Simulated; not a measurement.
# How phonons limit the conductivity of ZrC

ZrC in the cubic space group Fm3̄m, a = 4.709 Å. Computed with PBE: phonons by linear response on 4 × 4 × 4 wavevectors and couplings interpolated to a 28 × 28 × 28 mesh, at the computed lattice constants.

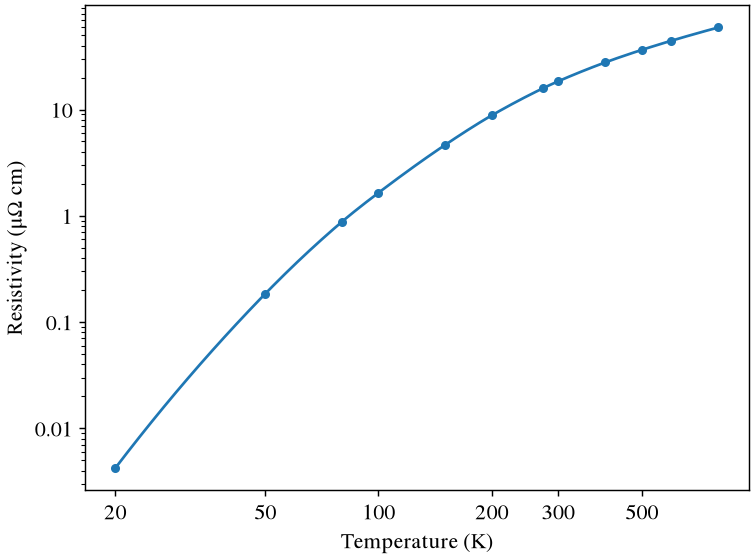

At 300 K scattering by phonons gives 18.4 μΩ cm. Between the two finest meshes of electron states the value at 300 K still changes by 6 %. Impurities, defects and surfaces, which add to the resistivity of a real sample, are left out.

Run time: 6.6 min on 8 threads of Arm Neoverse V1, shared host (DFPT phonons and electron-phonon coupling, PBE, ZrC, 2 atoms, k-mesh 20×20×20, cutoff 420 eV, q-mesh 4×4×4, dense mesh 28×28×28).
